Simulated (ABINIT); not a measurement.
**Sr2GaSbO6 (I4/m): G0W0 with and without spin-orbit coupling**

Aim: spinor G0W0 for Sr2GaSbO6 (I4/m) beside the scalar-relativistic result.

Method: PBEsol and many-body steps on it, plane waves, in ABINIT 10.8.3.

**1. Set-up**

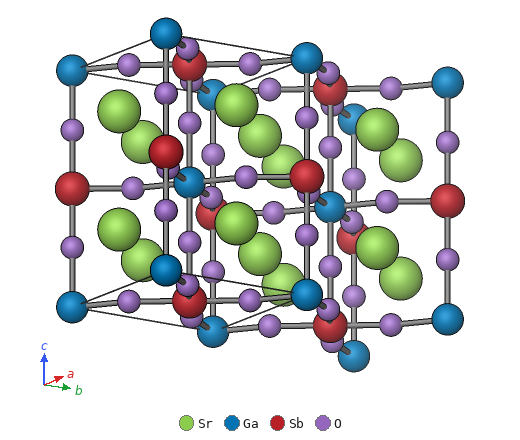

The cell as given, from a free direction (strontium green, gallium blue, antimony red, oxygen purple). 1×2×1 cells are drawn. This picture shows the conventional cell, with its axes. Some periodic images of atoms are drawn too.

The cell and positions are those that the Materials Project relaxed with its own functionals (PBE, PBE+U or r2SCAN), kept fixed. Spin-orbit coupling is left out unless a step names it.

**2. Empty states on the mesh, 2×2×2 mesh, 122 bands**

This step: ABINIT 10.8.3; DFT, PBEsol, plane waves, norm-conserving pseudopotentials.

The sums over transitions need many empty states on a uniform mesh; this step solves for them.

The input, run.abi:

```
acell 3*1.0 Angstrom
rprim 
  -2.797294000000 2.797294000000 4.052986000000
  2.797294000000 -2.797294000000 4.052986000000
  2.797294000000 2.797294000000 -4.052986000000
ntypat 4
znucl 38 31 51 8
natom 10
typat 1 1 2 3 4 4 4 4 4 4
xred 
  0.750000000000 0.250000000000 0.500000000000
  0.250000000000 0.750000000000 0.500000000000
  0.000000000000 0.000000000000 0.000000000000
  0.500000000000 0.500000000000 0.000000000000
  0.791948000000 0.708613000000 0.500561000000
  0.291387000000 0.791948000000 0.083333333333
  0.708613000000 0.208052000000 0.916666666667
  0.208052000000 0.291387000000 0.499439000000
  0.747908000000 0.747908000000 0.000000000000
  0.252092000000 0.252092000000 0.000000000000
pp_dirpath "pseudos"
pseudos "Sr.upf, Ga.upf, Sb.upf, O.upf"
ecut 45
ngkpt 2 2 2
nshiftk 1
shiftk 0 0 0
kptopt 1
chksymbreak 0
iscf -2
irdden 1
istwfk *1
nband 122
nbdbuf 10
tolwfr 1e-09
nstep 60
prtvol 0
indata_prefix "in"
outdata_prefix "out"
tmpdata_prefix "tmp"
```

Started as:

```sh
> OMP_NUM_THREADS=4 mpirun -n 4 abinit run.abi > log
```

Numbers of over 12 decimals in the logs are rounded to 6 here.

Log:

```text
.Version 10.8.3 of ABINIT. v10.8.2 released Aug 2026.

 Symmetries : space group I4/m (# 87); Bravais tI (body-center tetrag.)
[... echo of the input left out ...]
== DATASET  1 ==================================================================
-   mpi_nproc: 4, omp_nthreads: 4 (-1 if OMP is not activated)

--- !DatasetInfo
iteration_state: {dtset: 1, }
dimensions: {natom: 10, nkpt: 4, mband: 122, nsppol: 1, nspinor: 1, nspden: 1, mpw: 12386, }
cutoff_energies: {ecut:  45.0, pawecutdg:  -1.0, }
[...]
1.26885    1.28958    1.30995    1.32488    1.34424    1.34770    1.34770    1.35551
   1.36036    1.36403    1.36445    1.36445    1.37478    1.40038    1.40666    1.40771
   1.42214    1.42214
 prteigrs : prtvol=0 or 1, do not print more k-points.

== END DATASET(S) ==============================================================
================================================================================

 -outvars: echo values of variables after computation  --------
            nband         122
             nkpt           4
          spgroup          87
 [... the other variables as echoed above ...]

 Calculation completed.
```

Elapsed: 58 s, on 4 MPI ranks of Arm Neoverse N1, shared host; peak memory 0.57 GiB; 7.9 min of CPU time.

Numbers from this step:

```yaml
gap: 1.244 eV
k_of_the_valence_top: 0, 0, 0
k_of_the_conduction_bottom: 0, 0, 0
least_direct_gap: 1.244 eV
k_points_computed: 4
lowest_point_of_the_top_converged_band_above_the_valence_top: 30.00 eV
```

On this mesh the gap is 1.244 eV.

The density comes from a self-consistent run that is not shown.

**3. Screening, 2×2×2 mesh, 112 bands, screening to 98 eV**

The RPA dielectric matrix is built and inverted for each q.

This step: RPA screening on PBEsol, plane waves, norm-conserving pseudopotentials.

Edit run.abi of step 2 so:

```diff
@@ -28,10 +28,11 @@
 chksymbreak 0
-iscf -2
-irdden 1
 istwfk *1
-nband 122
-nbdbuf 10
-tolwfr 1e-09
-nstep 60
-prtvol 0
+occopt 1
+irdwfk 1
+optdriver 3
+nband 112
+ecuteps 3.6
+inclvkb 0
+awtr 1
+symchi 1
 indata_prefix "in"
```

Started as:

```sh
> OMP_NUM_THREADS=1 mpirun -n 16 abinit run.abi > log
```

Log:

```text
.Version 10.8.3 of ABINIT. v10.8.2 released Aug 2026.

 Symmetries : space group I4/m (# 87); Bravais tI (body-center tetrag.)
[... echo of the input left out ...]
== DATASET  1 ==================================================================
-   mpi_nproc: 16, omp_nthreads: 1 (-1 if OMP is not activated)

--- !DatasetInfo
iteration_state: {dtset: 1, }
dimensions: {natom: 10, nkpt: 4, mband: 112, nsppol: 1, nspinor: 1, nspden: 1, mpw: 12386, }
cutoff_energies: {ecut:  45.0, pawecutdg:  -1.0, }
electrons: {nelect:   1.00000000E+02, charge:   0.00000000E+00, occopt:   1.00000000E+00, tsmear:   1.00000000E-02, }

 SCREENING: Calculation of the susceptibility and dielectric matrices

 Based on a program developped by R.W. Godby, V. Olevano, G. Onida, and L. Reining.
 Incorporated in ABINIT by V. Olevano, G.-M. Rignanese, and M. Torrent.
.Using double precision arithmetic ; gwpc =  8

[... cell and pseudopotentials left out ...]
--------------------------------------------------------------------------------

 ==== K-mesh for the wavefunctions ====
 Number of points in the irreducible wedge :     4
[... list of points left out ...]
 Together with  8 symmetry operations and time-reversal symmetry
 yields     8 points in the full Brillouin Zone.

 ==== Q-mesh for the screening function ====
 Number of points in the irreducible wedge :     4
[... list of points left out ...]
 Together with  8 symmetry operations and time-reversal symmetry
 yields     8 points in the full Brillouin Zone.

 setmesh: FFT mesh size selected  =    45x   45x   45
          total number of points  =        91125

 vcoul_init : cutoff-mode = AUXILIARY_FUNCTION
 q-points for optical limit:   1
     1)      0.000010    0.000020    0.000030

- screening: taking advantage of time-reversal symmetry
- Maximum band index for partially occupied states nbvw = 50
- Remaining bands to be divided among processors   nbcw = 62
- Number of bands treated by each node ~3

 Number of electrons calculated from density =  100.0000; Expected =  100.0000
 average of density, n =  0.116813
 r_s =    1.2690
 omega_plasma =   32.9687 [eV]

 calculating chi0 at frequencies [eV] :
  1    0.000000E+00    0.000000E+00
  2    0.000000E+00    3.296869E+01

--------------------------------------------------------------------------------
  q-point number  1        q = ( 0.000000, 0.000000, 0.000000) [r.l.u.]
--------------------------------------------------------------------------------
[... chi0 elements left out ...]
 For q-point:  0.000010 0.000020 0.000030
  dielectric constant =   9.5666
  dielectric constant without local fields =  10.3110

  Average fulfillment of the sum rule on Im[epsilon] for q-point    1 :     29.05  [%]
[... wings left out ...]
  q-point number  2        q = ( 0.500000, 0.000000, 0.000000) [r.l.u.]
--------------------------------------------------------------------------------
[... chi0 elements left out ...]
  Average fulfillment of the sum rule on Im[epsilon] for q-point    2 :     35.06  [%]

 [... 2 further q-points ...]
```

It took 34 s on 16 MPI ranks; peak memory 6.8 GiB.

Numbers from this step:

```
ε∞ with local fields, on this mesh, along the program's q direction : 9.567
the same without local fields                                       : 10.31
plasma frequency                                                    : 32.97 eV
plane waves in the screening matrix                                 : 283
```

Local fields lower ε∞ by 7 %. On a Γ-centred mesh this coarse the value itself is usually too large, while a short band sum pulls it down.

**4. Scalar-relativistic**

The self-energy is evaluated for the states that the input lists, and the levels follow from it, in one-shot runs by the linearised quasiparticle equation.

This step: G0W0 on PBEsol, plane waves, norm-conserving pseudopotentials.

Edit run.abi of step 3 so:

```diff
@@ -31,8 +31,15 @@
 irdwfk 1
-optdriver 3
+optdriver 4
 nband 112
+gwcalctyp 0
+ecutsigx 45
+symsigma 1
+nkptgw 1
+kptgw 
+  0.0000000000 0.0000000000 0.0000000000
+bdgw 
+  49 52
 ecuteps 3.6
-inclvkb 0
-awtr 1
-symchi 1
+irdscr 1
+ppmodel 1
 indata_prefix "in"
```

Log:

```text
.Version 10.8.3 of ABINIT. v10.8.2 released Aug 2026.

 Symmetries : space group I4/m (# 87); Bravais tI (body-center tetrag.)
[... echo of the input left out ...]
== DATASET  1 ==================================================================
-   mpi_nproc: 16, omp_nthreads: 1 (-1 if OMP is not activated)

--- !DatasetInfo
iteration_state: {dtset: 1, }
dimensions: {natom: 10, nkpt: 4, mband: 112, nsppol: 1, nspinor: 1, nspden: 1, mpw: 12386, }
cutoff_energies: {ecut:  45.0, pawecutdg:  -1.0, }
electrons: {nelect:   1.00000000E+02, charge:   0.00000000E+00, occopt:   1.00000000E+00, tsmear:   1.00000000E-02, }

 SIGMA: Calculation of the GW corrections

 Based on a program developped by R.W. Godby, V. Olevano, G. Onida, and L. Reining.
 Incorporated in ABINIT by V. Olevano, G.-M. Rignanese, and M. Torrent.
.Using double precision arithmetic ; gwpc =  8

[... cell and pseudopotentials left out ...]
--------------------------------------------------------------------------------

 ==== K-mesh for the wavefunctions ====
 Number of points in the irreducible wedge :     4
[... list of points left out ...]
 Together with  8 symmetry operations and time-reversal symmetry
 yields     8 points in the full Brillouin Zone.

 ==== Q-mesh for screening function ====
 Number of points in the irreducible wedge :     4
[... list of points left out ...]
 Together with  8 symmetry operations and time-reversal symmetry
 yields     8 points in the full Brillouin Zone.

 vcoul_init : cutoff-mode = AUXILIARY_FUNCTION
 q-points for optical limit:   1
     1)      0.000010    0.000020    0.000030
 setmesh: FFT mesh size selected  =   120x  120x  120
          total number of points  =      1728000

 Number of electrons calculated from density =  100.0000; Expected =  100.0000
 average of density, n =  0.116813
 r_s =    1.2690
 omega_plasma =   32.9687 [eV]

 === KS Band Gaps ===
  >>>> For spin  1
   Minimum direct gap =   1.2440 [eV], located at k-point      :   0.0000  0.0000  0.0000
   Fundamental gap    =   1.2440 [eV], Top of valence bands at :   0.0000  0.0000  0.0000
                                       Bottom of conduction at :   0.0000  0.0000  0.0000
 SIGMA fundamental parameters:
 PLASMON POLE MODEL  1
 number of plane-waves for SigmaX                12327
 number of plane-waves for SigmaC and W            283
 number of plane-waves for wavefunctions         12327
 number of bands                                   112
 number of independent spin polarizations            1
 number of spinorial components                      1
 number of k-points in IBZ                           4
 number of q-points in IBZ                           4
 number of symmetry operations                       8
 number of k-points in BZ                            8
 number of q-points in BZ                            8
 number of frequencies for dSigma/dE                 9
 frequency step for dSigma/dE [eV]                0.25
 number of omega for Sigma on real axis              0
 max omega for Sigma on real axis  [eV]           0.00
 zcut for avoiding poles [eV]                     0.10

 EPSILON^-1 parameters (SCR file):
 dimension of the eps^-1 matrix on file            283
 dimension of the eps^-1 matrix used               283
 number of plane-waves for wavefunctions         12327
 number of bands                                   112
 number of q-points in IBZ                           4
 number of frequencies                               2
 number of real frequencies                          1
 number of imag frequencies                          1

 matrix elements of self-energy operator (all in [eV])

 Perturbative Calculation

--- !SelfEnergy_ee
iteration_state: {dtset: 1, }
kpoint     : [   0.000,    0.000,    0.000, ]
spin       : 1
KS_gap     :    1.244
QP_gap     :    2.616
Delta_QP_KS:    1.372
data: !SigmaeeData |
     Band     E0 <VxcDFT>   SigX SigC(E0)      Z dSigC/dE  Sig(E)    E-E0       E
       49   6.470 -19.745 -24.835   5.405   0.786  -0.272 -19.498   0.247   6.717
       50   6.470 -19.745 -24.835   5.405   0.786  -0.272 -19.498   0.247   6.717
       51   7.714 -17.944 -14.605  -1.368   0.822  -0.217 -16.325   1.620   9.333
       52  11.951 -10.593  -5.299  -3.358   0.863  -0.159  -8.923   1.670  13.621

== END DATASET(S) ==============================================================
================================================================================

 -outvars: echo values of variables after computation  --------
           etotal      0.0000000000E+00
            nband         112
             nkpt           4
          spgroup          87
 [... the other variables as echoed above ...]

 Calculation completed.
```

It took 16 s on 16 MPI ranks; peak memory 12 GiB; 4.1 min of CPU time.

This step gave:

| Item | Value |
| --- | --- |
| G0W0 gap on the points computed | 2.616 eV |
| starting gap on the mesh | 1.244 eV |
| k of the valence top | 0, 0, 0 |
| k of the conduction bottom | 0, 0, 0 |
| Z at the valence top | 0.786 |
| Z at the conduction bottom | 0.822 |
| least direct G0W0 gap on the computed points | 2.616 eV |

The gap on the mesh goes from 1.24 eV to 2.62 eV, a correction of +1.37 eV.

**5. Empty states on the mesh, 2×2×2 mesh, 246 bands**

This step: DFT, PBEsol with spin-orbit coupling, plane waves, norm-conserving pseudopotentials.

Edit run.abi of step 4 so:

```diff
@@ -23,2 +23,3 @@
 ecut 45
+nspinor 2
 ngkpt 2 2 2
@@ -28,18 +29,10 @@
 chksymbreak 0
+iscf -2
+irdden 1
 istwfk *1
-occopt 1
-irdwfk 1
-optdriver 4
-nband 112
-gwcalctyp 0
-ecutsigx 45
-symsigma 1
-nkptgw 1
-kptgw 
-  0.0000000000 0.0000000000 0.0000000000
-bdgw 
-  49 52
-ecuteps 3.6
-irdscr 1
-ppmodel 1
+nband 246
+nbdbuf 22
+tolwfr 1e-09
+nstep 60
+prtvol 0
 indata_prefix "in"
```

Started as:

```sh
> OMP_NUM_THREADS=4 mpirun -n 4 abinit run.abi > log
```

Log:

```text
.Version 10.8.3 of ABINIT. v10.8.2 released Aug 2026.

 Symmetries : space group I4/m (# 87); Bravais tI (body-center tetrag.)
[... echo of the input left out ...]
== DATASET  1 ==================================================================
-   mpi_nproc: 4, omp_nthreads: 4 (-1 if OMP is not activated)

--- !DatasetInfo
iteration_state: {dtset: 1, }
dimensions: {natom: 10, nkpt: 4, mband: 246, nsppol: 1, nspinor: 2, nspden: 1, mpw: 12386, }
cutoff_energies: {ecut:  45.0, pawecutdg:  -1.0, }
[...]
1.36045    1.36045    1.36389    1.36389    1.36449    1.36449    1.36496    1.36496
   1.37482    1.37482    1.40046    1.40046    1.40669    1.40669    1.40776    1.40776
   1.42198    1.42198    1.42224    1.42224    1.46439    1.46558
 prteigrs : prtvol=0 or 1, do not print more k-points.

== END DATASET(S) ==============================================================
================================================================================

 -outvars: echo values of variables after computation  --------
            nband         246
             nkpt           4
          spgroup          87
 [... the other variables as echoed above ...]

 Calculation completed.
```

Elapsed: 6.8 min, on 4 MPI ranks; peak memory 0.9 GiB.

Numbers from this step:

```yaml
gap: 1.245 eV
k_of_the_valence_top: 0, 0, 0
k_of_the_conduction_bottom: 0, 0, 0
least_direct_gap: 1.245 eV
k_points_computed: 4
lowest_point_of_the_top_converged_band_above_the_valence_top: 30.05 eV
```

On this mesh the gap is 1.245 eV.

The density comes from a self-consistent run that is not shown, made with spin-orbit coupling and fully relativistic files.

**6. Screening, 2×2×2 mesh, 224 bands, screening to 98 eV**

This step: RPA screening on PBEsol with spin-orbit coupling, plane waves, norm-conserving pseudopotentials.

Edit run.abi of step 5 so:

```diff
@@ -29,10 +29,11 @@
 chksymbreak 0
-iscf -2
-irdden 1
 istwfk *1
-nband 246
-nbdbuf 22
-tolwfr 1e-09
-nstep 60
-prtvol 0
+occopt 1
+irdwfk 1
+optdriver 3
+nband 224
+ecuteps 3.6
+inclvkb 0
+awtr 1
+symchi 1
 indata_prefix "in"
```

Started as:

```sh
> OMP_NUM_THREADS=1 mpirun -n 16 abinit run.abi > log
```

Log:

```text
.Version 10.8.3 of ABINIT. v10.8.2 released Aug 2026.

 Symmetries : space group I4/m (# 87); Bravais tI (body-center tetrag.)
[... echo of the input left out ...]
== DATASET  1 ==================================================================
-   mpi_nproc: 16, omp_nthreads: 1 (-1 if OMP is not activated)

--- !DatasetInfo
iteration_state: {dtset: 1, }
dimensions: {natom: 10, nkpt: 4, mband: 224, nsppol: 1, nspinor: 2, nspden: 1, mpw: 12386, }
cutoff_energies: {ecut:  45.0, pawecutdg:  -1.0, }
electrons: {nelect:   1.00000000E+02, charge:   0.00000000E+00, occopt:   1.00000000E+00, tsmear:   1.00000000E-02, }

 SCREENING: Calculation of the susceptibility and dielectric matrices

 Based on a program developped by R.W. Godby, V. Olevano, G. Onida, and L. Reining.
 Incorporated in ABINIT by V. Olevano, G.-M. Rignanese, and M. Torrent.
.Using double precision arithmetic ; gwpc =  8

[... cell and pseudopotentials left out ...]
--------------------------------------------------------------------------------

 ==== K-mesh for the wavefunctions ====
 Number of points in the irreducible wedge :     4
[... list of points left out ...]
 Together with  8 symmetry operations and time-reversal symmetry
 yields     8 points in the full Brillouin Zone.

 ==== Q-mesh for the screening function ====
 Number of points in the irreducible wedge :     4
[... list of points left out ...]
 Together with  8 symmetry operations and time-reversal symmetry
 yields     8 points in the full Brillouin Zone.

 setmesh: FFT mesh size selected  =    45x   45x   45
          total number of points  =        91125

 vcoul_init : cutoff-mode = AUXILIARY_FUNCTION
 q-points for optical limit:   1
     1)      0.000010    0.000020    0.000030

- screening: taking advantage of time-reversal symmetry
- Maximum band index for partially occupied states nbvw = 100
- Remaining bands to be divided among processors   nbcw = 124
- Number of bands treated by each node ~7

 Number of electrons calculated from density =  100.0000; Expected =  100.0000
 average of density, n =  0.116813
 r_s =    1.2690
 omega_plasma =   32.9687 [eV]

 calculating chi0 at frequencies [eV] :
  1    0.000000E+00    0.000000E+00
  2    0.000000E+00    3.296869E+01

--------------------------------------------------------------------------------
  q-point number  1        q = ( 0.000000, 0.000000, 0.000000) [r.l.u.]
--------------------------------------------------------------------------------
[... chi0 elements left out ...]
 For q-point:  0.000010 0.000020 0.000030
  dielectric constant =   9.5464
  dielectric constant without local fields =  10.2865

  Average fulfillment of the sum rule on Im[epsilon] for q-point    1 :     29.06  [%]
[... wings left out ...]
  q-point number  2        q = ( 0.500000, 0.000000, 0.000000) [r.l.u.]
--------------------------------------------------------------------------------
[... chi0 elements left out ...]
  Average fulfillment of the sum rule on Im[epsilon] for q-point    2 :     35.10  [%]

 [... 2 further q-points ...]
```

Elapsed: 4.6 min, on 16 MPI ranks; peak memory 23 GiB; 74 min of CPU time.

This step gave:

| Property | Result |
| --- | --- |
| ε∞ with local fields, on this mesh, along the program's q direction | 9.546 |
| the same without local fields | 10.29 |
| plasma frequency | 32.97 eV |
| plane waves in the screening matrix | 283 |

(Continued in part 2 of 2.)

[Paths, hosts, dates, memory and timing lines, banners, echoed tables and standing remarks are left out of the program output.]

[Logs are printed without paths, hosts, clocks, repeated set-up lines and the standing remarks that a program may print on its own settings, such as how far it seeks lower states.]

[Runs of the session that timed out or met a known fault of the program may be left out.]

[Hosts, paths, dates, database ids (printed as entryN), source tags and the programs' standing remarks are cut or masked in the printed files.]

[G0W0 gaps are taken among the corrected bands and points alone; a level outside them can change the order at an edge.]

[Where the unnamed code stands beside ABINIT at settings called matched, ABINIT's density can come from a denser mesh and the files from another edition; pairs whose starting gaps differed by over 0.03 eV were left out, so agreement reads better than it is.]
